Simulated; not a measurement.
# C: single-point calculation

System: C (slab, 22 atoms in the cell).
Method: DFT r2SCAN, scalar-relativistic, plane waves, PAW, no spin polarisation.

The structure derives from an entry of the Crystallography Open Database. It belongs to a series of runs on one base structure; here: vacuum: 22. Figures and captions count atoms from 1; the log counts them from 0 in places.

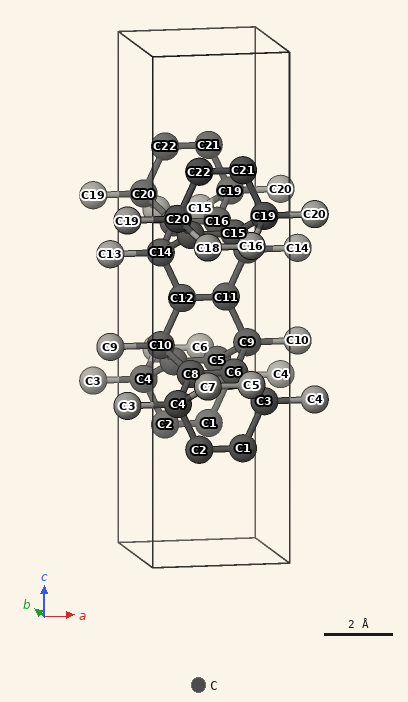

Fig. 1: The input geometry (ball-and-stick view of the cell of the calculation, with the vacuum cut short, seen slightly off an axis; neighbours outside the cell are drawn fainter; atoms are numbered from 1 in the order of the input). An atom can appear more than once, as a periodic image. Near neighbours in the periodic cell (some may lie outside the picture): C has 2 C at 1.32 to 1.54 Å; C has 4 C at 1.53 to 1.54 Å; C has 3 C at 1.32 to 1.54 Å.

## Input
```yaml
crystal:
  lattice:
    - [4.1546454159, 0.0, 0.0]
    - [0.0, 4.8242129414, 0.0]
    - [0.0, 0.0, 30.355781921]
  atoms:
    - { symbol: C, position: [0.6592708388, 0.0, 0.3623691865] }
    - { symbol: C, position: [0.3407291612, 0.0, 0.3623691865] }
    - { symbol: C, position: [0.8160606595, 0.0, 0.4082461243] }
    - { symbol: C, position: [0.1839393405, 0.0, 0.4082461243] }
    - { symbol: C, position: [0.6592708388, 0.75, 0.4311845932] }
    - { symbol: C, position: [0.6592708388, 0.25, 0.4311845932] }
    - { symbol: C, position: [0.3407291612, 0.75, 0.4311845932] }
    - { symbol: C, position: [0.3407291612, 0.25, 0.4311845932] }
    - { symbol: C, position: [0.8160606595, 0.5, 0.4541230622] }
    - { symbol: C, position: [0.1839393405, 0.5, 0.4541230622] }
    - { symbol: C, position: [0.6592708388, 0.5, 0.5] }
    - { symbol: C, position: [0.3407291612, 0.5, 0.5] }
    - { symbol: C, position: [0.8160606595, 0.5, 0.5458769378] }
    - { symbol: C, position: [0.1839393405, 0.5, 0.5458769378] }
    - { symbol: C, position: [0.6592708388, 0.25, 0.5688154068] }
    - { symbol: C, position: [0.6592708388, 0.75, 0.5688154068] }
    - { symbol: C, position: [0.3407291612, 0.25, 0.5688154068] }
    - { symbol: C, position: [0.3407291612, 0.75, 0.5688154068] }
    - { symbol: C, position: [0.8160606595, 0.0, 0.5917538757] }
    - { symbol: C, position: [0.1839393405, 0.0, 0.5917538757] }
    - { symbol: C, position: [0.6592708388, 0.0, 0.6376308135] }
    - { symbol: C, position: [0.3407291612, 0.0, 0.6376308135] }
basis:
  ecutwfc: 500
kpoints:
  mp_grid: { grid: [8, 7, 1] }
hamiltonian:
  xc: r2scan
scf:
  occupations: { method: gaussian, width: 0.1 }
output:
  forces: true
  stress: true
  eigenvalues: true
  write_density: true
  write_potential: true
  elf: true
  volumetric_format: npy
efield:
  axis: 3
  dipole_correction: true
  ramp_width: 0.04
```

Run on 2 threads of Intel Xeon (Sapphire Rapids), 192 GiB of memory available, shared host.

Run as:
```bash
dft run input.yaml --threads 2 --pin off --max-ram 5120MiB --backend cpu --events-out ev --progress --plain --runs-dir out
```

## What the program printed
```
Engine: dft, x86_64-unknown-linux-gnu
Pseudopotentials: kind: paw
Pseudopotential: C, paw, valence charge 4, recommended cutoff 500 eV (meta_gga), C.paw
Functional definition: r2SCAN
  parameter k0 = 0.174
  parameter k1 = 0.065
  parameter a1 = 4.9479
  exchange = r2scan_x(k0 = k0, k1 = k1, a1 = a1)
  correlation = r2scan_c
Crystal: 22 atoms, lattice volume = 608.418 Å³
Basis set: ecut = 500 eV, 15537 PW (Γ), exchange–correlation on 128×144×900 points (64 copies of the dense FFT grid, shifted against one another)
Bands: 66, of which v1, the nominal top of the filled ones, is band 44 counted from 1 (43 counted from 0)
Symmetry: 4 space group operations
k-points: 20 of 56
Non-local potential: C, projectors of the file, l = 0: 2, l = 1: 2, l = 2: 1
PAW form: soft (Blöchl's): semilocal exchange-correlation on the pseudo side does not see the compensation charge
PAW frozen core: C, regenerated for the run's functional (the file was generated under x = pbe(κ = 0.804, μ = 0.2195149727645171), c = pbe(β = 0.06672455060314922))
PAW one-centre angular grid: C, 302 points (default); XC on 239 of its mesh's 2573 points in the sphere
Initial density: superposition of atomic densities (neutral atoms: chi_scale 0, normalization atom), corrected by the library's trained network
Initial wavefunctions: pseudopotential atomic-orbital guess
Functional: x = r2scan, c = r2scan; τ floored in thin density (d = 2e-4 eV/Å³)
SCF iter   1: F=—  HF=-5513.996843 eV  |F-HF|=—  |Δ(HF+E_count)|=         —  Δρ=7.47e-3  dr2=5.20e-1  dr2_τ=3.94e0  ethr=1.77e-3  p=0.000 e·Å  D=6.51e-14 V/Å  ΔV_dip=-0.00 eV  dr2_dipole=2.03e-7  V_vac-E_F(+/−)=6.81/6.81 eV  ⟨swp⟩=9.5  Hψ=8235  notcnv=0  defer=197
efield: sawtooth ramp at fractional position 0.9800 (placed from the atoms, in the widest stretch of the axis that holds none; the zero of the levels goes with the place), width 0.0400; the density the first Hamiltonian is built on has a dipole p = 0.000 e·Å; the dipole correction subtracts the counter field D = 6.51e-14 V/Å, which shifts the + side's vacuum level by -0.00 eV against the − side's; the planar-averaged density in the ramp window peaks in size at 5.9e-7 e/Å³
preconditioner: auto → LDOS  [metal: Δε(μ)=0.034 eV  Ē_g=14.748 eV  σ=0.100 eV  W_gap=0.19  n_scr=74 (ndim 8)  ℏωp=14.1 eV  f_vac=0.650  D(μ)=4.03/eV (n_scr^D=10)  β→1.0]
SCF iter   2: F=—  HF=-5514.417278 eV  |F-HF|=—  |Δ(HF+E_count)|=   4.20e-1  Δρ=5.26e-3  dr2=2.57e-1  dr2_τ=2.05e-2  ethr=5.91e-4  p=-0.000 e·Å  D=-2.10e-5 V/Å  ΔV_dip=0.00 eV  dr2_dipole=2.75e-7  V_vac-E_F(+/−)=6.89/6.89 eV  ⟨swp⟩=2.2  Hψ=2528  notcnv=0  defer=303
SCF iter   3: F=—  HF=-5514.354113 eV  |F-HF|=—  |Δ(HF+E_count)|=   6.32e-2  Δρ=1.83e-3  dr2=3.25e-2  dr2_τ=2.74e-3  ethr=2.92e-4  p=-0.000 e·Å  D=-1.21e-5 V/Å  ΔV_dip=0.00 eV  dr2_dipole=3.06e-7  V_vac-E_F(+/−)=6.93/6.93 eV  ⟨swp⟩=2.0  Hψ=1995  notcnv=0  defer=303
SCF iter   4: F=—  HF=-5514.348982 eV  |F-HF|=—  |Δ(HF+E_count)|=   5.13e-3  Δρ=4.33e-4  dr2=2.68e-3  dr2_τ=6.87e-5  ethr=3.70e-5  p=-0.000 e·Å  D=-5.27e-6 V/Å  ΔV_dip=0.00 eV  dr2_dipole=8.37e-8  V_vac-E_F(+/−)=6.95/6.95 eV  ⟨swp⟩=2.2  Hψ=2070  notcnv=0  defer=299
SCF iter   5: F=—  HF=-5514.348677 eV  |F-HF|=—  |Δ(HF+E_count)|=   3.06e-4  Δρ=1.14e-4  dr2=1.54e-4  dr2_τ=5.59e-6  ethr=3.05e-6  p=-0.000 e·Å  D=-2.67e-6 V/Å  ΔV_dip=0.00 eV  dr2_dipole=2.55e-9  V_vac-E_F(+/−)=6.97/6.97 eV  ⟨swp⟩=2.0  Hψ=1811  notcnv=0  defer=299
SCF iter   6: F=—  HF=-5514.348750 eV  |F-HF|=—  |Δ(HF+E_count)|=   7.34e-5  Δρ=2.89e-5  dr2=1.20e-5  dr2_τ=3.57e-7  ethr=1.75e-7  p=-0.000 e·Å  D=-8.92e-7 V/Å  ΔV_dip=0.00 eV  dr2_dipole=2.41e-11  V_vac-E_F(+/−)=6.97/6.97 eV  ⟨swp⟩=2.0  Hψ=1849  notcnv=0  defer=299
SCF iter   7: F=—  HF=-5514.348719 eV  |F-HF|=—  |Δ(HF+E_count)|=   3.09e-5  Δρ=1.07e-5  dr2=8.45e-7  dr2_τ=7.68e-8  ethr=1.36e-8  p=-0.000 e·Å  D=-3.56e-7 V/Å  ΔV_dip=0.00 eV  dr2_dipole=1.06e-10  V_vac-E_F(+/−)=6.98/6.98 eV  ⟨swp⟩=2.0  Hψ=1900  notcnv=0  defer=299
SCF iter   8: F=-5514.348720 eV  HF=-5514.348720 eV  |F-HF|=1.41e-7  |Δ(HF+E_count)|=   4.90e-7  Δρ=3.28e-6  dr2=5.18e-8  dr2_τ=3.57e-9  ethr=1.14e-10  p=-0.000 e·Å  D=-4.79e-8 V/Å  ΔV_dip=0.00 eV  dr2_dipole=1.06e-11  V_vac-E_F(+/−)=6.98/6.98 eV  ⟨swp⟩=34.4  Hψ=16229  notcnv=0
SCF 1 converged in 8 iterations: F = -5514.348720 eV  dr2 = 5.18e-8
  greatest PAW one-centre occupation: 0.689 electrons in one spin orbital (limit 2), on the C atom at site 11 (counted from 0), in its partial waves of l = 0
WARN: The output density's exchange-correlation potential varies sharply where the density is thin. Do not read a vacuum level from v_tot or v_xc, or from such a field of the output density. On a cell that repeats whose density bears no net charge and no dipole along the vacuum's axis use v_es (v_loc + v_h of the components); under efield.dipole_correction with no amplitude use v_es + v_field, which holds any external_charges[].barrier, or the levels of the report's work_function block, which leave it out; under a non-zero efield.amplitude the vacuum is tilted and has no level; on a cell that repeats and bears such a dipole with no correction it is tilted too, and efield.dipole_correction with no amplitude gives each side of its ramp a level where efield: is served; in a cell that repeats whose density bears a net charge (total_charge, or a fill off its count) it is curved and has none; of a slab under crystal.periodic whose density bears no net charge use v_es, which has a level on each side, short of where the two are joined; of another it falls or rises all the way out and has none; of a slab beside external_charges read slab_vacuum_level instead, which it has where they leave it neutral. The grid or the basis barely resolves most such structure, and the values can differ between equally converged runs; as a rule a tighter scf.convergence.dr2_threshold does not remove it. Where the density itself ripples (under the LDA too) a higher basis.ecutwfc lessens it. The files hold the spikes' plane waves up to the density's cutoff. Files: v_tot_of_output_density and the like, and their columns of v_z.tsv (output.write_potential); v_xc_of_output_density and the like, and their columns of v_comp_z.tsv (output.write_potential_components). Measured: with its Gaussian average of σ = 0.25 Å subtracted twice, the exchange-correlation potential is over 0.1 eV at 13504 of the grid points where the equally averaged density (valence and model cores) is under 1e-3 e/Å³, and 0.407 eV at the most among them, at an averaged density of 8.5e-4 e/Å³. The input density's (outcome.potential() and, of a run that writes arrays, v_tot and v_xc) is over 0.1 eV, so measured, at 260 points of its own thin density, 0.387 eV at the most. See output.write_potential in the manual, Limitations
SCF converged after 8 iterations
Free energy (F): -5514.348720 eV
Harris-Foulkes:  -5514.348720 eV  (|F-HF|=1.41e-7)
Internal energy: -5514.328600 eV  (E = F + TS)
E sigma→0 (E₀):  -5514.338660 eV
Entropy (-TS):   -0.020120 eV (-0.915 meV/atom)
Fermi energy:    -2.631230 eV
Dipole field:    D = 0.000002 V/Å  (p = 0.000008 e·Å, saw-weighted, corrected)
Work function:   Φ+ = 6.9767 eV   Φ− = 6.9768 eV
Levels:          The Fermi level and band energies are counted from a zero that moves with the ramp; work functions are not
--- Per-component energies (eV) ---
  E_band       = -1010.968407
  E_kinetic    = 1972.242245
  E_local      = -91458.016627  (includes V_loc(G=0)·N_el)
  E_nonlocal   = 585.974267
  E_hartree    = 44687.571266
  E_xc         = -1027.864842
  E_vxc        = -1423.312628  (∫ρ·V_xc dr)
  E_paw        = -2214.522131  (= ΣΔE_a)
  E_vpaw       = -142.543625  (= ΣTr[D̂ρ^β])
  E_aug_tail   = 0.000092  (compensation charges beyond the density's cutoff)
  E_vtau       = 79.518078  (kinetic-family band-sum trace: ∫τ·v_τ [+ j·A + Jᵃ·Aᵃ] dr)
  E_efield     = 0.000000  (sawtooth field / dipole correction)
  E_vefield    = 0.000000  (∫n·V_field dr)
  E_ewald      = 41940.832154
  E_core_change = -0.545022  (= ΣΔE_core)
  E_smearing   = -0.020120  (= −TS)
  E_closure    = -0.000000  (closes the sum)
  Σ components = -5514.348720   (vs F -5514.348720, Δ=0.00e0)
--- Forces (eV/Å), atoms counted from 1 ---
  atom   1  C     -4.35552423    -0.00000000     0.44260742
  atom   2  C      4.35552423     0.00000000     0.44260742
  atom   3  C      0.47033985    -0.00000000    -0.27526991
  atom   4  C     -0.47033985     0.00000000    -0.27526991
  atom   5  C      0.72419030    -0.10787004     0.02183020
  atom   6  C      0.72419030     0.10787004     0.02183020
  atom   7  C     -0.72419030    -0.10787004     0.02183020
  atom   8  C     -0.72419030     0.10787004     0.02183020
  atom   9  C     -0.00367586    -0.00000000    -0.02044906
  atom  10  C      0.00367586     0.00000000    -0.02044906
  atom  11  C      0.73596567    -0.00000000     0.00002490
  atom  12  C     -0.73596567     0.00000000     0.00002490
  atom  13  C     -0.00366808    -0.00000000     0.02044250
  atom  14  C      0.00366808     0.00000000     0.02044250
  atom  15  C      0.72422397     0.10789445    -0.02184383
  atom  16  C      0.72422397    -0.10789445    -0.02184383
  atom  17  C     -0.72422397     0.10789445    -0.02184383
  atom  18  C     -0.72422397    -0.10789445    -0.02184383
  atom  19  C      0.47035144    -0.00000000     0.27527393
  atom  20  C     -0.47035144     0.00000000     0.27527393
  atom  21  C     -4.35550779    -0.00000000    -0.44260293
  atom  22  C      4.35550779     0.00000000    -0.44260293
  max |Σ_I F_I| component: 8.31e-7 eV/Å
--- Stress (GPa, compression-positive) ---
       -1.948064       0.000000       0.000000
        0.000000      -0.949461       0.000000
        0.000000       0.000000      -1.206107
  P = ⅓ Tr σ = -1.3679 GPa (-13.679 kbar)
--- Band table (eV; the first three rows and the last of 20) ---
  k-point 0: bands = ["-23.9205", "-23.3612", "-21.4508", "-20.2670", "-18.3745", "-18.2745", "-17.6473", "-17.6310", "-17.1481", "-16.5232", "-16.3773", "-15.9311", "-15.7781", "-15.4772", "-14.6177", "-13.1029", "-12.2907", "-11.8743", "-11.8407", "-11.7218", "-11.4263", "-11.0704", "-10.6897", "-10.6729", "-10.6034", "-10.2280", "-9.7311", "-9.3645", "-9.3590", "-8.9731", "-7.0505", "-6.9416", "-6.4144", "-6.2551", "-5.9673", "-5.9336", "-5.4740", "-5.1955", "-4.2755", "-4.2664", "-3.8922", "-3.8597", "-2.9352", "-2.3966", "-1.3579", "-1.2200", "0.3096", "1.0547", "1.1694", "1.9188", "2.4613", "2.6488", "2.6546", "2.8563", "3.1236", "3.4703", "3.6763", "4.0360", "4.1920", "4.2680", "4.5535", "4.6180", "4.9280", "5.0443", "5.4411", "5.5828"]
  k-point 1: bands = ["-23.8505", "-23.2714", "-21.6029", "-20.6147", "-18.4425", "-18.0109", "-17.5859", "-17.5560", "-17.0687", "-16.4746", "-16.3375", "-15.8544", "-15.6794", "-15.6058", "-14.8562", "-13.0587", "-12.5420", "-11.9072", "-11.8918", "-11.5369", "-11.4996", "-10.9595", "-10.8127", "-10.7692", "-10.3792", "-10.1519", "-9.4405", "-9.3567", "-9.0765", "-8.8175", "-7.1074", "-7.0542", "-6.4905", "-6.4116", "-6.1925", "-5.9065", "-5.3104", "-5.2650", "-4.4753", "-4.4744", "-3.8590", "-3.8253", "-3.0969", "-2.5856", "-1.3008", "-1.1663", "0.5853", "0.6236", "1.4488", "1.7489", "2.4570", "2.5068", "2.6909", "2.9348", "3.2289", "3.6378", "3.8003", "3.9003", "4.3138", "4.3913", "4.4273", "4.6775", "5.0606", "5.1649", "5.4688", "5.8605"]
  k-point 2: bands = ["-23.6575", "-23.0052", "-21.9699", "-21.2927", "-18.5243", "-17.6059", "-17.4691", "-17.4179", "-16.8340", "-16.3513", "-16.2407", "-15.9165", "-15.6561", "-15.5135", "-15.3807", "-13.0209", "-12.8775", "-11.9856", "-11.9236", "-11.7460", "-11.0459", "-10.9655", "-10.8172", "-10.7803", "-10.0496", "-9.9748", "-9.3947", "-8.9262", "-8.4878", "-8.3650", "-7.3503", "-7.1629", "-6.7842", "-6.7309", "-6.4810", "-5.8137", "-5.5737", "-5.5071", "-5.0035", "-4.5610", "-3.8537", "-3.7677", "-3.2450", "-2.9496", "-1.1449", "-1.0320", "0.2188", "1.1086", "1.3266", "1.3490", "1.9985", "2.6935", "3.1490", "3.1707", "3.5595", "3.8466", "4.0587", "4.0704", "4.0975", "4.6464", "4.7685", "4.9993", "5.2383", "5.2909", "5.5643", "5.5740"]
  k-point 19: bands = ["-22.3727", "-21.5172", "-21.2752", "-20.8857", "-20.8766", "-20.0868", "-19.8280", "-19.5800", "-18.0502", "-16.9309", "-16.8882", "-14.5675", "-14.3427", "-13.3517", "-13.2484", "-12.8336", "-12.3258", "-12.1563", "-11.8893", "-10.4338", "-9.8638", "-9.7485", "-9.4134", "-9.2757", "-8.9559", "-8.8740", "-8.8568", "-8.8209", "-8.5639", "-8.5356", "-8.4861", "-8.4630", "-8.0967", "-8.0861", "-8.0858", "-5.9771", "-5.4669", "-5.3102", "-4.6279", "-3.7644", "-3.3687", "-3.2857", "-2.9699", "-2.9592", "-2.8317", "-2.7144", "-1.6953", "-1.0264", "-0.6469", "0.4008", "2.0340", "2.6418", "2.7655", "3.7802", "4.4936", "4.5380", "5.1181", "5.5359", "5.6716", "6.2911", "6.3803", "6.4144", "6.4290", "6.5055", "6.6945", "6.9294"]
```

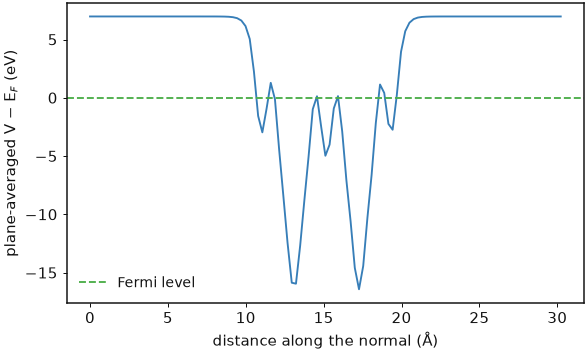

Fig. 2: Plane average of the electrostatic potential energy of an electron across the cell, from the Fermi level. The vacuum level lies 6.98 eV above the Fermi level.

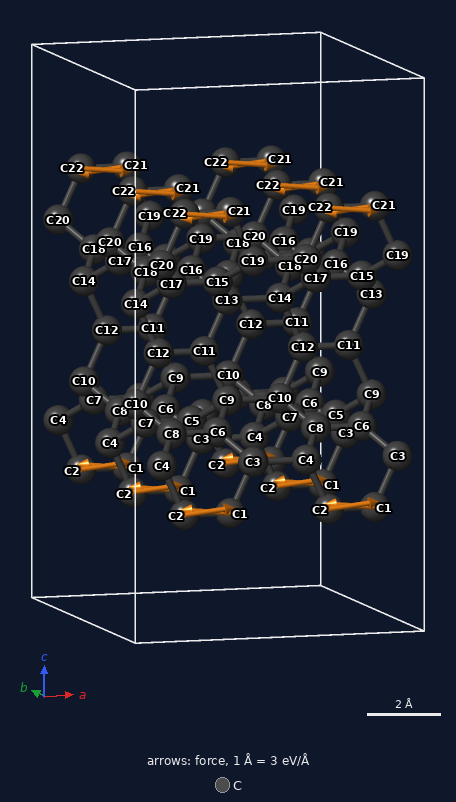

Fig. 3: Forces on the atoms as orange arrows (ball-and-stick view of the 2 × 2 repeat of the cell, with the vacuum cut short, seen slightly off an axis; atoms are numbered from 1 in the order of the input); the smallest are left out. The largest act on C1, C2, C21, C22 (4.38 eV/Å). The geometry is not a stationary point of this energy.

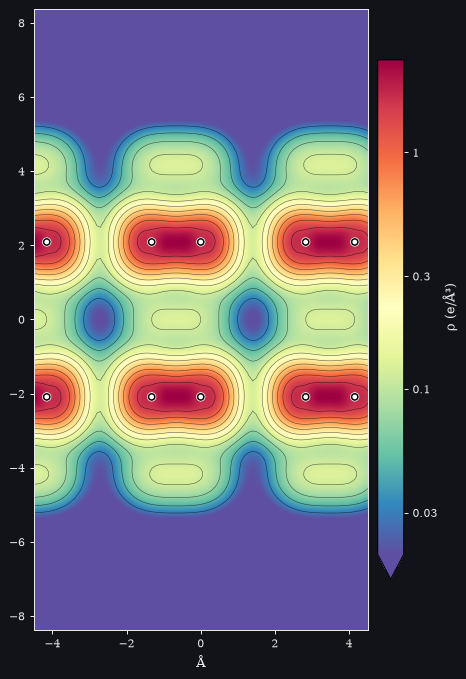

Fig. 4: Valence electron density on the (010) plane of the calculation cell, a cut from vacuum to vacuum. Circles mark the nuclei in the plane (C). Atoms in the plane: C. C–C (1.32 Å): ρ at the midpoint is about 2.5 e/Å³, a local maximum along the line. The density dies away to nearly zero in the vacuum. The fields are those of the smooth PAW valence density.

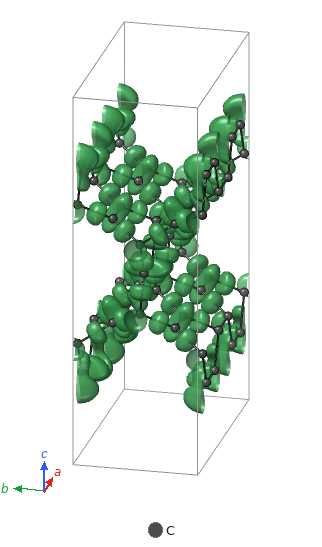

Fig. 5: Isosurface of the ELF at 0.8 (green), seen at an oblique angle. Only the valence region is drawn (cores and ρ < 0.01 e/Å³ removed). Sticks mark near contacts. Profiles from the grid: C–C (1.32 Å): the ELF peaks at about 0.90 between the atoms (inside overlapping PAW spheres, so only a guide); a multiple bond by its length, whose ELF region spreads away from the axis.

## Key numbers

- outcome: converged
- electrons treated: 88
- free energy: −5514.3487 eV
- work function, top face: 6.98 eV
- work function, bottom face: 6.98 eV
- Fermi energy: −2.631 eV
- gap on the k-point mesh: none (metallic)
- work function (upper face): 6.98 eV
- largest force (length of the vector): 4.378 eV/Å
- wall time: 87 s (CPU time 2.8 min)
- peak memory: 2.1 GiB

## Notes

The program warns: the exchange-correlation potential is rough where the density is thin.
